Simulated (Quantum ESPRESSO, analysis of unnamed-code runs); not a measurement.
**AlClO (Pmmn):H_Cl (0), modes by finite differences (Quantum ESPRESSO)**

Aim: the highest vibrational modes at H_Cl in AlClO (Pmmn), charge 0, from forces under small displacements. Model: a cell of 48 host atoms with 1 Cl taken out and 1 H put in.

Main program and level: Quantum ESPRESSO 7.5; Quantum ESPRESSO plane-wave DFT, PBEsol, GBRV 1.5 PBEsol potentials; relaxation and finite-displacement force constants of a defect supercell.

## Step 1: The structure

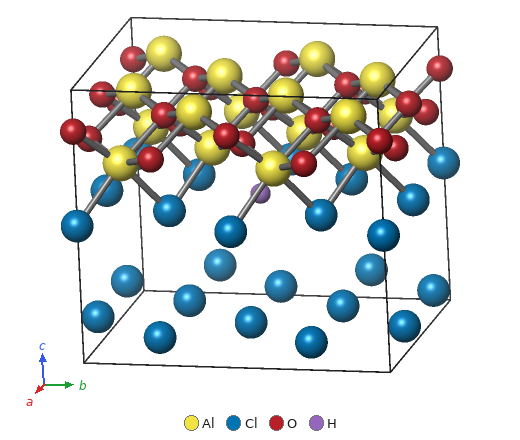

Start, viewed slightly off an axis; aluminium yellow, chlorine blue, oxygen red, hydrogen purple. Bonds to atoms that aren't drawn are left out. Some periodic images of atoms are drawn too.

The cell holds 48 atoms: 16 Al, 15 Cl, 16 O and 1 H. Cell: a = 9.618 Å, b = 9.618 Å, c = 8.298 Å, α = 90.0°, β = 90.0°, γ = 81.5°. It derives from AlClO. Nearest the centre at fractional (0.500, 0.500, 0.699): H41 at 0.04 Å, Al14 at 2.29 Å, Al25 at 2.30 Å, O47 at 2.88 Å, Cl18 at 3.13 Å, Cl30 at 3.13 Å, O46 at 3.20 Å, O22 at 3.20 Å.

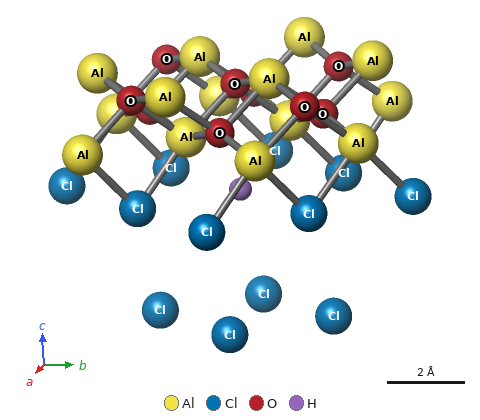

The atoms within 5 Å of the centre. Bonds to atoms that aren't drawn are left out.

The host's cell was relaxed beforehand at this level; the supercell's shortest repeat is 8.3 Å, and it is sampled at the zone centre.

## Step 2: Relaxation

Harmonic modes want a structure without forces; the start is slightly displaced and has no symmetry.

Contents of pw.in:

```
&CONTROL
  calculation = 'relax'
  prefix = 'pwscf'
  outdir = './tmp'
  pseudo_dir = './pseudo'
  tprnfor = .true.
  disk_io = 'low'
  nstep = 90
  forc_conv_thr = 0.00047
  etot_conv_thr = 0.0001
/
&SYSTEM
  ibrav = 0
  nat = 48
  ntyp = 4
  ecutwfc = 45
  ecutrho = 360
  nbnd = 133
  occupations = 'smearing'
  smearing = 'fd'
  degauss = 0.00073499
  nosym = .true.
/
&ELECTRONS
  conv_thr = 5d-08
  electron_maxstep = 100
  mixing_beta = 0.5
/
&IONS
  ion_dynamics = 'bfgs'
/
ATOMIC_SPECIES
Al    26.9815 al_pbesol_v1.uspp.F.UPF
Cl    35.4500 cl_pbesol_v1.4.uspp.F.UPF
O     15.9990 o_pbesol_v1.2.uspp.F.UPF
H      1.0080 h_pbesol_v1.4.uspp.F.UPF
CELL_PARAMETERS angstrom
   6.2809274973    7.2839431088    0.0000000000
  -6.2809274973    7.2839431088    0.0000000000
   0.0000000000    0.0000000000    8.2984805712
ATOMIC_POSITIONS crystal
Al     0.1254176732    0.3741903834    0.9026006081
Al     0.3754581979    0.1266099071    0.9023466154
Al     0.1246837317    0.1276031959    0.1034840484
Al     0.3757499759    0.3747480393    0.0967018439
Cl     0.0002216416   -0.0008445225    0.7002309308
Cl     0.2472821097    0.2498480793    0.6972133973
Cl    -0.0006954582    0.2527368135    0.3006344385
Cl     0.2531898068   -0.0010374563    0.3005730972
O     -0.0002916228    0.2496862230    0.9524782484
O      0.2486067223    0.0005939514    0.9526289247
O      0.0018701166    0.0013337658    0.0465753828
O      0.2485597723    0.2519846261    0.0491076789
Al     0.1248113237    0.8731077554    0.9024671163
Al     0.3738979419    0.6260293548    0.8974827910
Al     0.1234885431    0.6277109890    0.1011186601
Al     0.3765350251    0.8744500158    0.1003206520
Cl    -0.0010963545    0.4999679159    0.6962515783
Cl     0.2511242857    0.7486820690    0.6990839908
Cl     0.0000697444    0.7467796215    0.3001710070
Cl     0.2522651130    0.5007361487    0.2982751393
O      0.0020901360    0.7504648176    0.9541270286
O      0.2497252645    0.5009948794    0.9530623081
O     -0.0012386998    0.5007116745    0.0472049514
O      0.2527280672    0.7493152638    0.0445650362
Al     0.6250290794    0.3756460480    0.9010402712
Al     0.8720167162    0.1248055215    0.9004880335
Al     0.6229418545    0.1274271204    0.0995523473
Al     0.8739686262    0.3722282169    0.0967415571
Cl     0.5007975924   -0.0016651348    0.6977746474
Cl     0.7497100925    0.2513086474    0.6981816824
Cl     0.5018608811    0.2518204277    0.3035496444
Cl     0.7519544645    0.0021769399    0.3021046014
O      0.5004930266    0.2487406527    0.9525437829
O      0.7489450819   -0.0005082045    0.9532636554
O      0.4986766087   -0.0020738219    0.0489798974
O      0.7495768778    0.2481974237    0.0485958843
Al     0.6242387130    0.8726681604    0.8981919197
Al     0.8769712208    0.6240435600    0.8992207460
Al     0.6245557925    0.6237984508    0.0996526296
Al     0.8741047134    0.8768947776    0.0992936922
H      0.4977815343    0.4994022142    0.7030287555
Cl     0.7522109686    0.7468607009    0.7000990352
Cl     0.4976010559    0.7514986299    0.3001322119
Cl     0.7496129028    0.5007926695    0.2984039940
O      0.4978819967    0.7497540743    0.9565824592
O      0.7502108399    0.4995026240    0.9525452029
O      0.4997514711    0.4994211443    0.0459500049
O      0.7517441700    0.7497830919    0.0470464812
K_POINTS gamma
```

On the command line:

```
OMP_NUM_THREADS=1 mpirun -n 4 pw.x -in pw.in > pw.out
```

The log of the run:

```text
[shortened: banners, details of potentials and solvers, and blank lines are left out]
     gamma-point specific algorithms are used
     bravais-lattice index     =            0
     lattice parameter (alat)  =      18.1754  a.u.
     unit-cell volume          =    5124.0753 (a.u.)^3
     number of atoms/cell      =           48
     number of atomic types    =            4
     number of electrons       =       250.00
     number of Kohn-Sham states=          133
     kinetic-energy cutoff     =      45.0000  Ry
     charge density cutoff     =     360.0000  Ry
     scf convergence threshold =      5.0E-08
     mixing beta               =       0.5000
     number of iterations used =            8  plain     mixing
     energy convergence thresh.=      1.0E-04
     force convergence thresh. =      4.7E-04
     Exchange-correlation= SLA  PW   PSX  PSC
                           (   1   4  10   8   0   0   0)
     nstep                     =           90
     crystal axes: (cart. coord. in units of alat)
               a(1) = (   0.653039   0.757324   0.000000 )
               a(2) = (  -0.653039   0.757324   0.000000 )
               a(3) = (   0.000000   0.000000   0.862808 )
     PseudoPot. # 1 for Al read from file:
     al_pbesol_v1.uspp.F.UPF
     Pseudo is Ultrasoft + core correction, Zval =  3.0
[...]
PseudoPot. # 2 for Cl read from file:
     cl_pbesol_v1.4.uspp.F.UPF
     Pseudo is Ultrasoft + core correction, Zval =  7.0
[...]
PseudoPot. # 3 for O  read from file:
     o_pbesol_v1.2.uspp.F.UPF
     Pseudo is Ultrasoft + core correction, Zval =  6.0
[...]
PseudoPot. # 4 for H  read from file:
     h_pbesol_v1.4.uspp.F.UPF
     Pseudo is Ultrasoft, Zval =  1.0
     atomic species   valence    mass     pseudopotential
     Al                3.00    26.98150     Al( 1.00)
     Cl                7.00    35.45000     Cl( 1.00)
     O                 6.00    15.99900     O ( 1.00)
     H                 1.00     1.00800     H ( 1.00)
     No symmetry found
     site n.     atom                  positions (alat units)
         1        Al     tau(   1) = (  -0.1624583   0.3783653   0.7787706  )
         2        Al     tau(   2) = (   0.1625076   0.3802284   0.7785514  )
         3        Al     tau(   3) = (  -0.0019065   0.1910630   0.0892868  )
         4        Al     tau(   4) = (   0.0006543   0.5683704   0.0834351  )
[...]
number of k points=     1  Fermi-Dirac smearing, width (Ry)=  0.0007
                       cart. coord. in units 2pi/alat
        k(    1) = (   0.0000000   0.0000000   0.0000000), wk =   2.0000000
     Dense  grid:   295524 G-vectors     FFT dimensions: ( 120, 120,  96)
     Smooth grid:   104520 G-vectors     FFT dimensions: (  80,  80,  72)
     starting charge     249.9622, renormalised to     250.0000
     Self-consistent Calculation
     iteration #  1     ecut=    45.00 Ry     beta= 0.50
     total energy              =   -1125.13608824 Ry
     estimated scf accuracy    <       6.76394321 Ry
     iteration #  2     ecut=    45.00 Ry     beta= 0.50
     total energy              =   -1127.18004822 Ry
     estimated scf accuracy    <       1.20170081 Ry
     iteration #  3     ecut=    45.00 Ry     beta= 0.50
     total energy              =   -1127.31665531 Ry
     estimated scf accuracy    <       0.08110028 Ry
[...]
estimated scf accuracy    <       0.00003572 Ry
     iteration #  8     ecut=    45.00 Ry     beta= 0.50
     total energy              =   -1127.33211159 Ry
     estimated scf accuracy    <       0.00001300 Ry
     iteration #  9     ecut=    45.00 Ry     beta= 0.50
     total energy              =   -1127.33211122 Ry
     estimated scf accuracy    <       0.00000261 Ry
     iteration # 10     ecut=    45.00 Ry     beta= 0.50
     End of self-consistent calculation
          k = 0.0000 0.0000 0.0000 ( 13075 PWs)   bands (ev):
   -16.2004 -15.5471 -15.4571 -15.4192 -15.3504 -14.9403 -14.8815 -14.6656
   -14.6523 -14.4774 -14.4646 -14.0957 -13.9751 -13.9656 -13.8863 -13.4194
   -11.0806 -10.9750 -10.9044 -10.8686 -10.7357 -10.6863 -10.6699 -10.6343
   -10.6128 -10.5871 -10.5538 -10.3921 -10.3030 -10.1780 -10.1390  -4.1762
[...]
the Fermi energy is     6.9889 ev
!    total energy              =   -1127.33211195 Ry
     estimated scf accuracy    <       0.00000003 Ry
     smearing contrib. (-TS)   =       0.00000000 Ry
     internal energy E=F+TS    =   -1127.33211195 Ry
     The total energy is F=E-TS. E is the sum of the following terms:
     one-electron contribution =    -702.17189704 Ry
     hartree contribution      =     476.49157399 Ry
     xc contribution           =    -328.23886162 Ry
     ewald contribution        =    -573.41292728 Ry
     convergence has been achieved in  10 iterations
     Forces acting on atoms (cartesian axes, Ry/au):
     atom    1 type  1   force =    -0.01165241    0.00482328   -0.00741000
     atom    2 type  1   force =     0.00446624   -0.03193465   -0.00893819
     atom    3 type  1   force =     0.01402427   -0.01333944   -0.01723643
     atom    4 type  1   force =    -0.01318404    0.00420675    0.01172261
[...]
Total force =     0.144903     Total SCF correction =     0.000353
     BFGS Geometry Optimization
     Energy error            =      2.1E-02 Ry
     Gradient error          =      7.1E-02 Ry/Bohr
     number of scf cycles    =   1
     number of bfgs steps    =   0
     energy             new  =   -1127.3321119515 Ry
     new trust radius        =       0.0712091788 bohr
     new conv_thr            =       0.0000000500 Ry
ATOMIC_POSITIONS (crystal)
Al               0.1251020124        0.3748564548        0.9021280875
Al               0.3744863180        0.1252617405        0.9017766453
Al               0.1247899603        0.1265278592        0.1023849167
Al               0.3753473985        0.3754562365        0.0974493710
[...]
Self-consistent Calculation
[...]
k = 0.0000 0.0000 0.0000 ( 13075 PWs)   bands (ev):
[...]
the Fermi energy is     3.6170 ev
!    total energy              =   -1127.40537965 Ry
[...]
convergence has been achieved in   6 iterations
     Forces acting on atoms (cartesian axes, Ry/au):
[...]
Total force =     0.002337     Total SCF correction =     0.000015
[...]
number of scf cycles    =  24
     number of bfgs steps    =  23
     energy             old  =   -1127.4053659578 Ry
     energy             new  =   -1127.4053796528 Ry
     CASE: energy            _new < energy            _old
     new trust radius        =       0.0024093057 bohr
[...]
ATOMIC_POSITIONS (crystal)
[...]
Self-consistent Calculation
     iteration #  1     ecut=    45.00 Ry     beta= 0.50
     total energy              =   -1127.40538786 Ry
     estimated scf accuracy    <       0.00000243 Ry
     iteration #  2     ecut=    45.00 Ry     beta= 0.50
     total energy              =   -1127.40538810 Ry
     estimated scf accuracy    <       0.00000027 Ry
     iteration #  3     ecut=    45.00 Ry     beta= 0.50
     total energy              =   -1127.40538814 Ry
     estimated scf accuracy    <       0.00000004 Ry
     iteration #  4     ecut=    45.00 Ry     beta= 0.50
     total energy              =   -1127.40538814 Ry
     estimated scf accuracy    <          4.5E-09 Ry
     iteration #  5     ecut=    45.00 Ry     beta= 0.50
     End of self-consistent calculation
          k = 0.0000 0.0000 0.0000 ( 13075 PWs)   bands (ev):
   -16.1394 -15.4234 -15.4119 -15.3717 -15.3563 -14.8644 -14.8247 -14.6596
   -14.6334 -14.4656 -14.4156 -13.9907 -13.9811 -13.9587 -13.9331 -13.4294
   -11.0206 -10.9331 -10.8496 -10.7448 -10.6459 -10.6256 -10.6068 -10.5689
   -10.5640 -10.5575 -10.5350 -10.3940 -10.2610 -10.1804 -10.0970  -4.1192
[...]
the Fermi energy is     3.6165 ev
!    total energy              =   -1127.40538814 Ry
     estimated scf accuracy    <          4.6E-10 Ry
     smearing contrib. (-TS)   =       0.00000000 Ry
     internal energy E=F+TS    =   -1127.40538814 Ry
     The total energy is F=E-TS. E is the sum of the following terms:
     one-electron contribution =    -696.91967638 Ry
     hartree contribution      =     474.07359149 Ry
     xc contribution           =    -328.25932421 Ry
     ewald contribution        =    -576.29997904 Ry
     convergence has been achieved in   5 iterations
     Forces acting on atoms (cartesian axes, Ry/au):
     atom    1 type  1   force =    -0.00001649   -0.00001645    0.00038077
     atom    2 type  1   force =     0.00002779   -0.00030371    0.00034608
     atom    3 type  1   force =     0.00003957   -0.00020682    0.00017192
     atom    4 type  1   force =    -0.00014014    0.00007904   -0.00022912
[...]
Total force =     0.001889     Total SCF correction =     0.000037
     Energy error            =      8.5E-06 Ry
     Gradient error          =      4.1E-04 Ry/Bohr
     bfgs converged in  25 scf cycles and  24 bfgs steps
     (criteria: energy <  1.0E-04 Ry, force <  4.7E-04 Ry/Bohr)
     End of BFGS Geometry Optimization
     Final energy             =   -1127.4053881440 Ry
Begin final coordinates
ATOMIC_POSITIONS (crystal)
Al               0.1252020076        0.3747100995        0.8986926420
Al               0.3746768822        0.1252637503        0.8987048309
Al               0.1235593317        0.1235879032        0.0951217697
Al               0.3731096484        0.3731665333        0.1041377673
[...]
End final coordinates
   JOB DONE.
```

Elapsed: 6.4 min, on 4 MPI ranks of Arm Neoverse V2, shared host; peak memory 1.4 GiB; 25 min of CPU time.

The steps of the relaxation (22 of 25):

```csv
step,energy less that of the first step (eV)
0,0.0000
1,-0.2322
2,-0.3791
3,-0.5377
5,-0.8103
6,-0.8452
7,-0.8857
8,-0.9183
9,-0.9371
10,-0.9486
11,-0.9625
13,-0.9756
14,-0.9817
15,-0.9873
16,-0.9912
17,-0.9933
18,-0.9945
19,-0.9954
21,-0.9964
22,-0.9967
23,-0.9969
24,-0.9970
```

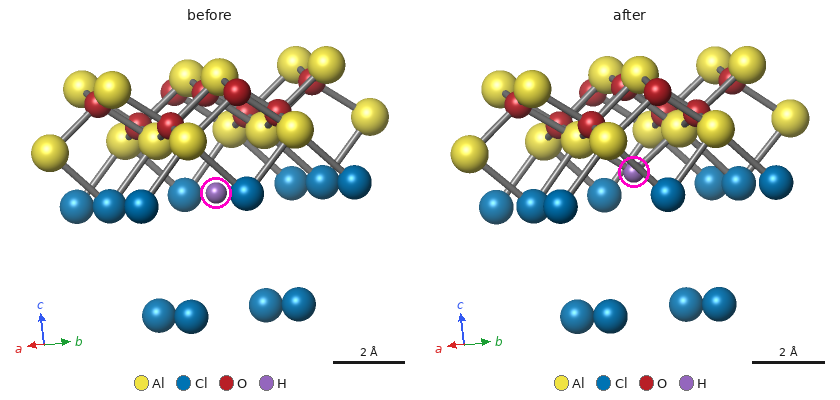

Before and after: the atoms that start within 5 Å of the centre. H41, which moves most, is ringed if it is among them. Bonds to atoms that aren't drawn are left out.

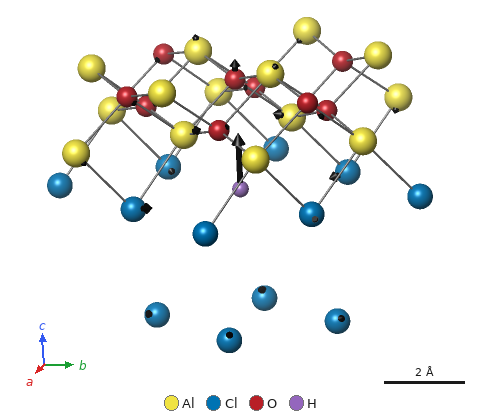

Displacements in the relaxation near the centre, exaggerated; the longest in the cell stands for 0.59 Å. Bonds to atoms that aren't drawn are left out.

The atoms that moved most (Å):

```
atom      dx      dy      dz  length
 H41   0.010   0.021   0.590   0.591
 O47  -0.002   0.006   0.142   0.142
Cl30  -0.140  -0.008  -0.014   0.141
Cl18   0.135   0.001  -0.022   0.137
Al14   0.126   0.000   0.044   0.133
Al25  -0.108  -0.006   0.015   0.109
Cl20  -0.026  -0.072   0.039   0.086
 Al3   0.018  -0.037  -0.069   0.081
```

First to last step the energy falls by 0.997 eV; the largest move, 0.59 Å, is that of H41.

## Step 3: Displaced atoms

Forces at +u and −u give one row of force constants by a central difference; the threshold is tighter, since small differences of forces are read.

3 atoms, the light atom and those nearest to it (Al14, Al25 and H41) are moved by ±0.015 Å along x, y and z, one at a time: 18 runs. The first:

Contents of pw.in:

```
&CONTROL
  calculation = 'scf'
  prefix = 'pwscf'
  outdir = './tmp'
  pseudo_dir = './pseudo'
  tprnfor = .true.
  disk_io = 'low'
/
&SYSTEM
  ibrav = 0
  nat = 48
  ntyp = 4
  ecutwfc = 45
  ecutrho = 360
  nbnd = 133
  occupations = 'smearing'
  smearing = 'fd'
  degauss = 0.00073499
  nosym = .true.
/
&ELECTRONS
  conv_thr = 1d-09
  electron_maxstep = 100
  mixing_beta = 0.5
  startingpot = 'file'
  startingwfc = 'file'
/
ATOMIC_SPECIES
Al    26.9815 al_pbesol_v1.uspp.F.UPF
Cl    35.4500 cl_pbesol_v1.4.uspp.F.UPF
O     15.9990 o_pbesol_v1.2.uspp.F.UPF
H      1.0080 h_pbesol_v1.4.uspp.F.UPF
CELL_PARAMETERS angstrom
   6.2809274973    7.2839431088    0.0000000000
  -6.2809274973    7.2839431088    0.0000000000
   0.0000000000    0.0000000000    8.2984805712
ATOMIC_POSITIONS crystal
Al     0.1252020076    0.3747100995    0.8986926420
Al     0.3746768822    0.1252637503    0.8987048309
[... 11 atom lines left out ...]
Al     0.3851019381    0.6148376877    0.9028304795
[... 3 atom lines left out ...]
Cl     0.2618880043    0.7380057584    0.6963917532
[... 6 atom lines left out ...]
Al     0.6160284710    0.3838513358    0.9027947625
[... 4 atom lines left out ...]
Cl     0.7380571079    0.2619154971    0.6964916887
[... 10 atom lines left out ...]
H      0.4999963622    0.5000723722    0.7741483843
[... 5 atom lines left out ...]
O      0.4999577162    0.4999816128    0.0630170642
O      0.7516922319    0.7516839410    0.0451325142
K_POINTS gamma
```

The log of the run:

```text
[shortened: banners, details of potentials and solvers, and blank lines are left out]
[banner, memory and clock lines left out]
     gamma-point specific algorithms are used
     bravais-lattice index     =            0
     lattice parameter (alat)  =      18.1754  a.u.
     unit-cell volume          =    5124.0753 (a.u.)^3
     number of atoms/cell      =           48
     number of atomic types    =            4
     number of electrons       =       250.00
     number of Kohn-Sham states=          133
     kinetic-energy cutoff     =      45.0000  Ry
     charge density cutoff     =     360.0000  Ry
     scf convergence threshold =      1.0E-09
     mixing beta               =       0.5000
     number of iterations used =            8  plain     mixing
     Exchange-correlation= SLA  PW   PSX  PSC
                           (   1   4  10   8   0   0   0)
     crystal axes: (cart. coord. in units of alat)
               a(1) = (   0.653039   0.757324   0.000000 )
[...]
The initial density is read from file :
     ./tmp/pwscf.save/charge-density
     Self-consistent Calculation
     iteration #  1     ecut=    45.00 Ry     beta= 0.50
     total energy              =   -1127.40512987 Ry
     estimated scf accuracy    <       0.00049386 Ry
     iteration #  2     ecut=    45.00 Ry     beta= 0.50
[...]
total energy              =   -1127.40526314 Ry
     estimated scf accuracy    <          8.8E-09 Ry
     iteration #  7     ecut=    45.00 Ry     beta= 0.50
[...]
k = 0.0000 0.0000 0.0000 ( 13075 PWs)   bands (ev):
   -16.1399 -15.4242 -15.4120 -15.3826 -15.3457 -14.8644 -14.8271 -14.6598
[...]
the Fermi energy is     3.6186 ev
!    total energy              =   -1127.40526314 Ry
     estimated scf accuracy    <          7.5E-10 Ry
[...]
convergence has been achieved in   7 iterations
     Forces acting on atoms (cartesian axes, Ry/au):
     atom    1 type  1   force =    -0.00002162    0.00002693    0.00037535
[...]
Total force =     0.010495     Total SCF correction =     0.000040
```

The job ended after 17 s (4 MPI ranks; peak memory 1.2 GiB).

Force on H41 when it is itself moved (eV/Å):

```
move       Fx       Fy       Fz
  −x   0.0858  -0.0024   0.0021
  +x  -0.0796  -0.0024   0.0024
  −y   0.0031   0.0285   0.0042
  +y   0.0031  -0.0333   0.0042
  −z   0.0030  -0.0024   0.0935
  +z   0.0032  -0.0024  -0.0871
```

The 18 runs took 5.2 min together.

## Step 4: The modes

The force constants among the moved atoms are symmetrised, corrected on the diagonal by the sum over all atoms, weighted by the masses and diagonalised.

Frequencies (cm⁻¹): 277, 346, 363, 436, 452, 460, 754, 1224, 1281.

The highest, neighbours within 1.3 cm⁻¹ together:

```csv
mode (cm⁻¹),modes,mostly on,share
1281,1,H41,0.99
1224,1,H41,0.99
754,1,H41,0.96
460,1,2 Al atoms,1.00
452,1,2 Al atoms,0.96
436,1,2 Al atoms,1.00
363,1,2 Al atoms,0.99
346,1,2 Al atoms,1.00
```

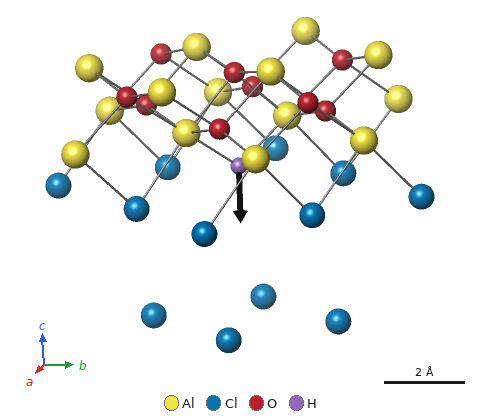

Displacements in the mode at 1281 cm⁻¹; arrows are exaggerated. Bonds to atoms that aren't drawn are left out.

With one mass changed (modes that lie mostly on that atom and can be followed):

```csv
atom,new mass (u),mode (cm⁻¹),with the new mass (cm⁻¹),old over new
H41,2.014,1281,912,1.404
H41,2.014,1224,870,1.407
H41,2.014,754,553,1.364
```

## Step 5: Summary of results

| Item | Value |
| --- | --- |
| atoms displaced | 3 |
| highest modes | 1281, 1224, 754, 460 cm⁻¹ |
| highest mode lies on | H41, share 0.99 |

What this shows: The highest mode lies at 1281 cm⁻¹, with a share of 0.99 on H41. In the relaxed cell the nearest neighbours of H41 are Al14 at 1.81 Å, Al25 at 1.81 Å and O47 at 2.40 Å. Whether the electrons beyond those of H⁺ bind to the hydrogen or fill the cell's lowest conduction state wasn't tested here. A mass of 2.01 u on H41 moves the 1281 cm⁻¹ mode to 912 cm⁻¹, a ratio of 1.404 against 1.414 for the atom alone on a fixed wall. The host's spectrum isn't part of this session; modes inside it are discrete here only because the other atoms are held. The runs told in this session's steps took 12 min of wall time together, on 4 MPI ranks. Limits: harmonic modes at zero temperature, one cell at the zone centre, and PBEsol's own bond lengths, which move frequencies by a few per cent; hydrogen in a bridge or a short hydrogen bond is strongly anharmonic, and modes on the outer displaced atoms depend on the cut.

[Logs are printed without paths, hosts, clocks, repeated set-up lines and the standing remarks that a program may print on its own settings, such as how far it seeks lower states.]

[Hosts, paths, dates, database ids (printed as entryN), source tags and the programs' standing remarks are cut or masked in the printed files.]
